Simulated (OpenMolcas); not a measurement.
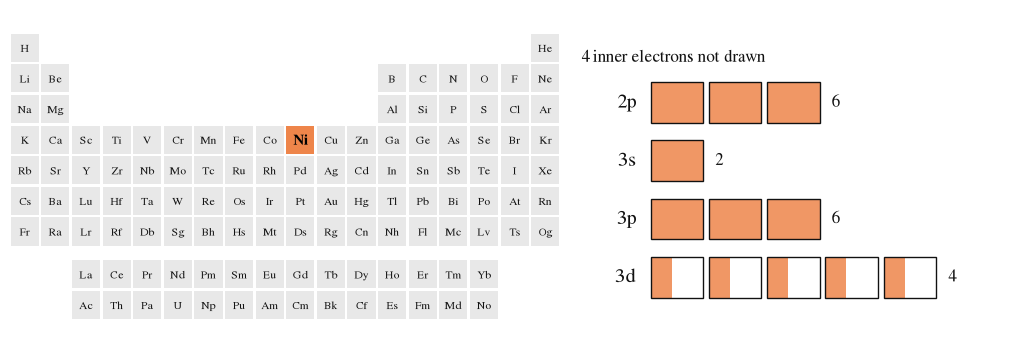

Fig. 1: Left, the place of nickel in the periodic table; right, the outer shells of the leading configuration of the lowest level: a box for each of the 2l + 1 orbitals, shaded by the share of the shell that is filled, with the electron count at the right.

## Run report: Ni⁶⁺, multiconfigurational calculation

- system: Ni⁶⁺.
- method: state-averaged SS-CASPT2, IPEA shift 0.25, sigma2 shift 0.3 hartree, closed shells 3s 3p correlated, active space 4 electrons in the shell 3d, basis ANO-RCC-VTZP, DKH2 scalar Hamiltonian, spin-orbit coupling by RASSI with atomic mean-field integrals (OpenMolcas)

## Results in brief

```
                                 quantity                                                     value
                                  outcome  converged; degenerate states are split by up to 347 cm⁻¹
                             lowest level                                                   3d⁴ ⁵D₀
                      first excited level                         3d⁴ ⁵D₁, 294 cm⁻¹ (measured: 279)
      energy of the lowest spin-free term                                       −1508.75634 hartree
    energy of the lowest spin-orbit level                                       −1508.76402 hartree
                CASPT2 correlation energy                                           −0.3535 hartree
largest spread among components of a term                                                347.4 cm⁻¹
                  lowest reference weight                                                     0.960
                                 hardware                                 1 CPU thread, shared host
                                wall time                                                      23 s
```

## Notes

The components of ¹I, which symmetry makes degenerate, are split by 347 cm⁻¹ in CASPT2, and those of 7 more by over 50 cm⁻¹. This is an artefact; the levels of such states rest on averages and are uncertain by about as much. The run is of multi-state type; this report uses its single-state energies. Limits: only configurations of the active space are included.

## The input
```
&GATEWAY
Coord
1

Ni 0.0 0.0 0.0
Basis=ANO-RCC-VTZP
Group=XYZ
NoMove
AngMom=0.0 0.0 0.0
AMFI
&SEWARD
&RASSCF
FileOrb=start.orb
Symmetry=1
Spin=5
nActEl=4 0 0
Inactive=3 6
Ras2=5 0
CIRoot=5 5 1
SDav=5
CIMx=300
Iter=120 100
PrWF=0.3
OrbListing=Nothing
MaxOrb=0
Atom
>>> COPY $Project.JobIph JOB001
&RASSCF
FileOrb=start.orb
Symmetry=1
Spin=3
nActEl=4 0 0
Inactive=3 6
Ras2=5 0
CIRoot=45 45 1
SDav=45
CIMx=300
Iter=120 100
PrWF=0.3
OrbListing=Nothing
MaxOrb=0
Atom
>>> COPY $Project.JobIph JOB002
&RASSCF
FileOrb=start.orb
Symmetry=1
Spin=1
nActEl=4 0 0
Inactive=3 6
Ras2=5 0
CIRoot=50 50 1
SDav=50
CIMx=300
Iter=120 100
PrWF=0.3
OrbListing=Nothing
MaxOrb=0
Atom
>>> COPY $Project.JobIph JOB003
&RASSI
NrOfJobIphs=3 5 45 50
1 2 3 4 5
1 2 3 4 5 6 7 8 9 10 11 12 13 14 15 16 17 18 19 20 21 22 23 24 25 26 27
28 29 30 31 32 33 34 35 36 37 38 39 40 41 42 43 44 45
1 2 3 4 5 6 7 8 9 10 11 12 13 14 15 16 17 18 19 20 21 22 23 24 25 26 27
28 29 30 31 32 33 34 35 36 37 38 39 40 41 42 43 44 45 46 47 48 49 50
IphNames
JOB001
JOB002
JOB003
EJob
SpinOrbit
DIPRint=1.0
SOCoupling=1000.0
Subsets=2
MEES
Property=10
'ANGMOM' 1 'ANGMOM' 2 'ANGMOM' 3 'MLTPL  1' 1 'MLTPL  1' 2 'MLTPL  1' 3
'AMFI' 1 'AMFI' 2 'AMFI' 3 'MLTPL  2' 6
SOProperty=3
'ANGMOM' 1 'ANGMOM' 2 'ANGMOM' 3
>>> COPY JOB001 $Project.JobIph
&CASPT2
Multistate=5 1 2 3 4 5
Frozen=2 3
IPEA=0.25
Sig2=0.3
MaxIter=60
WThr=0.0 0.3 0.05
PrWF=0.5
NoMix
>>> COPY JOB002 $Project.JobIph
&CASPT2
Multistate=45 1 2 3 4 5 6 7 8 9 10 11 12 13 14 15 16 17 18 19 20 21 22
23 24 25 26 27 28 29 30 31 32 33 34 35 36 37 38 39 40 41 42 43 44 45
Frozen=2 3
IPEA=0.25
Sig2=0.3
MaxIter=60
WThr=0.0 0.3 0.05
PrWF=0.5
NoMix
>>> COPY JOB003 $Project.JobIph
&CASPT2
Multistate=50 1 2 3 4 5 6 7 8 9 10 11 12 13 14 15 16 17 18 19 20 21 22
23 24 25 26 27 28 29 30 31 32 33 34 35 36 37 38 39 40 41 42 43 44 45 46
47 48 49 50
Frozen=2 3
IPEA=0.25
Sig2=0.3
MaxIter=60
WThr=0.0 0.3 0.05
PrWF=0.5
NoMix
```

The file start.orb holds starting orbitals from an earlier step. A driver script formed the levels outside the program, from RASSI's spin-orbit matrix and the CASPT2 energies (for multi-state variants, the effective Hamiltonian), averaged over the components of each term or state. The log and the time are those of the CASPT2 step.

## Output (extracts)
```
--- CASPT2 ---
Orbital specifications:
      -----------------------

      Symmetry species                           1   2
                                                ag  au
      Frozen orbitals                            2   3
      Inactive orbitals                          1   3
      Active orbitals                            5   0
      Secondary orbitals                        22  23
      Deleted orbitals                           0   0
      Number of basis functions                 30  29
Type of calculation                        MS-CASPT2
      Fock operator                              state-specific
      IPEA shift                                 0.25
      Real shift                                 0.00
      Imaginary shift                            0.00
      Sigma^2 regularizer                        0.30
      The input orbitals will be transformed to quasi-canonical
Reference energy:       -1508.4027976487
      E2 (Non-variational):      -0.3535253969
      Shift correction:           0.0000000046
      E2 (Variational):          -0.3535253924
      Total energy:           -1508.7563230410
      Residual norm:              0.0000002013
      Reference weight:           0.97040
      Contributions to the CASPT2 correlation energy
      Active & Virtual Only:         -0.0405283773
      One Inactive Excited:          -0.1835893310
      Two Inactive Excited:          -0.1294076886
Reference energy:       -1508.4027976487
      E2 (Non-variational):      -0.3535572991
      Shift correction:           0.0000000045
      E2 (Variational):          -0.3535572946
      Total energy:           -1508.7563549433
      Residual norm:              0.0000001994
      Reference weight:           0.97039
      Contributions to the CASPT2 correlation energy
      Active & Virtual Only:         -0.0405283374
      One Inactive Excited:          -0.1836224878
      Two Inactive Excited:          -0.1294064739
::    CASPT2 Root  1     Total energy:  -1508.75632304
::    CASPT2 Root  2     Total energy:  -1508.75635494
::    CASPT2 Root  3     Total energy:  -1508.75630625
::    CASPT2 Root  4     Total energy:  -1508.75635400
::    CASPT2 Root  5     Total energy:  -1508.75635798
::    MS-CASPT2 Root  1     Total energy:  -1508.75637615
::    MS-CASPT2 Root  2     Total energy:  -1508.75635845
::    MS-CASPT2 Root  3     Total energy:  -1508.75635228
::    MS-CASPT2 Root  4     Total energy:  -1508.75632726
::    MS-CASPT2 Root  5     Total energy:  -1508.75628207
--- CASPT2 ---
Orbital specifications:
      -----------------------

      Symmetry species                           1   2
                                                ag  au
      Frozen orbitals                            2   3
      Inactive orbitals                          1   3
      Active orbitals                            5   0
      Secondary orbitals                        22  23
      Deleted orbitals                           0   0
      Number of basis functions                 30  29
Type of calculation                        MS-CASPT2
      Fock operator                              state-specific
      IPEA shift                                 0.25
      Real shift                                 0.00
      Imaginary shift                            0.00
      Sigma^2 regularizer                        0.30
      The input orbitals will be transformed to quasi-canonical
Reference energy:       -1508.2532810128
      E2 (Non-variational):      -0.3592987398
      Shift correction:           0.0000000018
      E2 (Variational):          -0.3592987380
      Total energy:           -1508.6125797508
      Residual norm:              0.0000000960
      Reference weight:           0.97008
      Contributions to the CASPT2 correlation energy
      Active & Virtual Only:         -0.0431981899
      One Inactive Excited:          -0.1931862969
      Two Inactive Excited:          -0.1229142529
Reference energy:       -1508.2532810128
      E2 (Non-variational):      -0.3593442642
      Shift correction:           0.0000000017
      E2 (Variational):          -0.3593442625
      Total energy:           -1508.6126252753
      Residual norm:              0.0000000958
      Reference weight:           0.97008
      Contributions to the CASPT2 correlation energy
      Active & Virtual Only:         -0.0432130596
      One Inactive Excited:          -0.1931490409
      Two Inactive Excited:          -0.1229821638
::    CASPT2 Root  1     Total energy:  -1508.61257975
::    CASPT2 Root  2     Total energy:  -1508.61262528
::    CASPT2 Root  3     Total energy:  -1508.61262586
::    CASPT2 Root  4     Total energy:  -1508.61262628
::    CASPT2 Root  5     Total energy:  -1508.61260665
::    CASPT2 Root  6     Total energy:  -1508.61267914
::    CASPT2 Root  7     Total energy:  -1508.61264982
::    CASPT2 Root  8     Total energy:  -1508.61254045
::    CASPT2 Root  9     Total energy:  -1508.61253836
::    CASPT2 Root 10     Total energy:  -1508.61266844
::    CASPT2 Root 11     Total energy:  -1508.61254611
::    CASPT2 Root 12     Total energy:  -1508.61048787
::    CASPT2 Root 13     Total energy:  -1508.61048779
::    CASPT2 Root 14     Total energy:  -1508.61048967
::    CASPT2 Root 15     Total energy:  -1508.60285559
::    CASPT2 Root 16     Total energy:  -1508.60265511
::    CASPT2 Root 17     Total energy:  -1508.60262954
::    CASPT2 Root 18     Total energy:  -1508.60276924
::    CASPT2 Root 19     Total energy:  -1508.60284347
::    CASPT2 Root 20     Total energy:  -1508.60265476
::    CASPT2 Root 21     Total energy:  -1508.60286224
::    CASPT2 Root 22     Total energy:  -1508.58449699
::    CASPT2 Root 23     Total energy:  -1508.58470755
::    CASPT2 Root 24     Total energy:  -1508.58427442
::    CASPT2 Root 25     Total energy:  -1508.58465585
::    CASPT2 Root 26     Total energy:  -1508.58468194
::    CASPT2 Root 27     Total energy:  -1508.58450857
::    CASPT2 Root 28     Total energy:  -1508.58448860
::    CASPT2 Root 29     Total energy:  -1508.58433573
::    CASPT2 Root 30     Total energy:  -1508.58433192
--- CASPT2 ---
Orbital specifications:
      -----------------------

      Symmetry species                           1   2
                                                ag  au
      Frozen orbitals                            2   3
      Inactive orbitals                          1   3
      Active orbitals                            5   0
      Secondary orbitals                        22  23
      Deleted orbitals                           0   0
      Number of basis functions                 30  29
Type of calculation                        MS-CASPT2
      Fock operator                              state-specific
      IPEA shift                                 0.25
      Real shift                                 0.00
      Imaginary shift                            0.00
      Sigma^2 regularizer                        0.30
      The input orbitals will be transformed to quasi-canonical
Reference energy:       -1508.1787599981
      E2 (Non-variational):      -0.3614247733
      Shift correction:           0.0000000009
      E2 (Variational):          -0.3614247723
      Total energy:           -1508.5401847705
      Residual norm:              0.0000000592
      Reference weight:           0.97016
      Contributions to the CASPT2 correlation energy
      Active & Virtual Only:         -0.0436762685
      One Inactive Excited:          -0.1988640821
      Two Inactive Excited:          -0.1188844227
Reference energy:       -1508.1787599981
      E2 (Non-variational):      -0.3625279708
      Shift correction:           0.0000000010
      E2 (Variational):          -0.3625279698
      Total energy:           -1508.5412879679
      Residual norm:              0.0000000619
      Reference weight:           0.96993
      Contributions to the CASPT2 correlation energy
      Active & Virtual Only:         -0.0438969112
      One Inactive Excited:          -0.1992501061
      Two Inactive Excited:          -0.1193809535
::    CASPT2 Root  1     Total energy:  -1508.54018477
::    CASPT2 Root  2     Total energy:  -1508.54128797
::    CASPT2 Root  3     Total energy:  -1508.53970531
::    CASPT2 Root  4     Total energy:  -1508.54082912
::    CASPT2 Root  5     Total energy:  -1508.54058798
::    CASPT2 Root  6     Total energy:  -1508.54006919
::    CASPT2 Root  7     Total energy:  -1508.53983494
::    CASPT2 Root  8     Total energy:  -1508.54084040
::    CASPT2 Root  9     Total energy:  -1508.53978138
::    CASPT2 Root 10     Total energy:  -1508.54125393
::    CASPT2 Root 11     Total energy:  -1508.54078744
::    CASPT2 Root 12     Total energy:  -1508.54032298
::    CASPT2 Root 13     Total energy:  -1508.54006122
::    CASPT2 Root 14     Total energy:  -1508.54452410
::    CASPT2 Root 15     Total energy:  -1508.54420544
::    CASPT2 Root 16     Total energy:  -1508.54457101
::    CASPT2 Root 17     Total energy:  -1508.54374715
::    CASPT2 Root 18     Total energy:  -1508.54449173
::    CASPT2 Root 19     Total energy:  -1508.54431589
::    CASPT2 Root 20     Total energy:  -1508.54500767
::    CASPT2 Root 21     Total energy:  -1508.54401055
::    CASPT2 Root 22     Total energy:  -1508.54444712
::    CASPT2 Root 23     Total energy:  -1508.52643311
::    CASPT2 Root 24     Total energy:  -1508.48768009
::    CASPT2 Root 25     Total energy:  -1508.48774794
::    CASPT2 Root 26     Total energy:  -1508.48757253
::    CASPT2 Root 27     Total energy:  -1508.48776512
::    CASPT2 Root 28     Total energy:  -1508.48762668
::    CASPT2 Root 29     Total energy:  -1508.45144399
::    CASPT2 Root 30     Total energy:  -1508.45052233
```

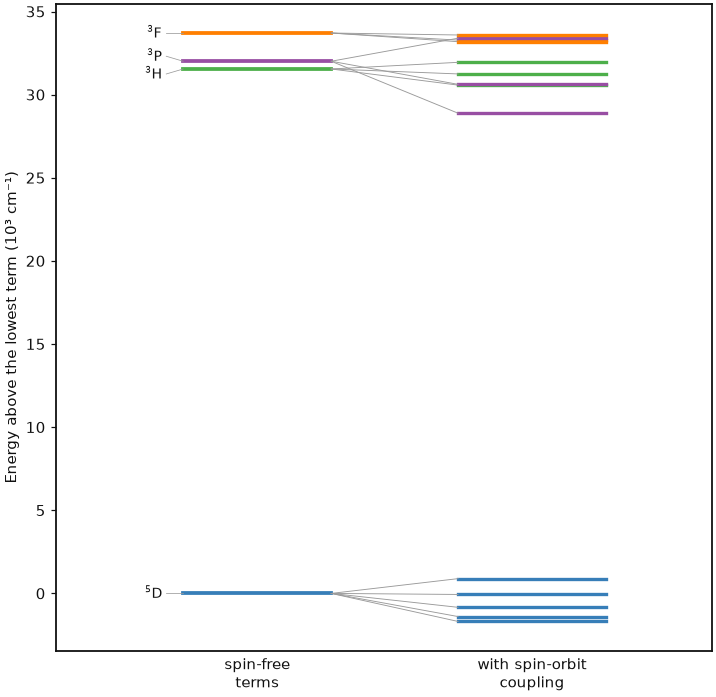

Fig. 2: Terms of Ni⁶⁺ (nickel, Z = 28) without and with spin-orbit coupling; the J values are left off. ⁵D (at 0) splits over 2,580 cm⁻¹ into J = 0, 1, 2, 3, 4 from the bottom up (normal); ³H (at 31,500 cm⁻¹) splits over 1,370 cm⁻¹ into J = 4, 5, 6 from the bottom up (normal); ³P (at 32,000 cm⁻¹) splits over 4,510 cm⁻¹ into J = 0, 1, 2 from the bottom up (normal); ³F (at 33,700 cm⁻¹) splits over 404 cm⁻¹ into J = 2, 3, 4 from the bottom up (normal). The ground level lies 1,690 cm⁻¹ below the lowest term.

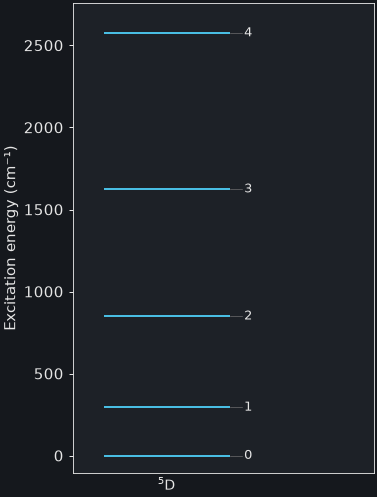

Fig. 3: Level diagram of Ni VII (Ni⁶⁺). The lowest level is 3d⁴ ⁵D₀. The first excited level, 3d⁴ ⁵D₁, lies at 294 cm⁻¹. The ground term spreads over 2,580 cm⁻¹ in the order J = 0, 1, 2, 3, 4, a normal multiplet. All levels drawn have even parity, so no electric dipole line joins them. The leading LS term holds 100 % of a level on average. Spin-orbit coupling puts the ground level 1,690 cm⁻¹ below the lowest spin-free term.

| Configuration | Level | E (cm⁻¹) | LS purity (%) |
| --- | --- | --- | --- |
| 3d⁴ | ⁵D₀ | 0 | 99 |
| 3d⁴ | ⁵D₁ | 294 | 100 |
| 3d⁴ | ⁵D₂ | 850 | 100 |
| 3d⁴ | ⁵D₃ | 1,624 | 100 |
| 3d⁴ | ⁵D₄ | 2,575 | 100 |

Time and hardware: the OpenMolcas run behind this took 23 s of wall time on one thread (processor not recorded).
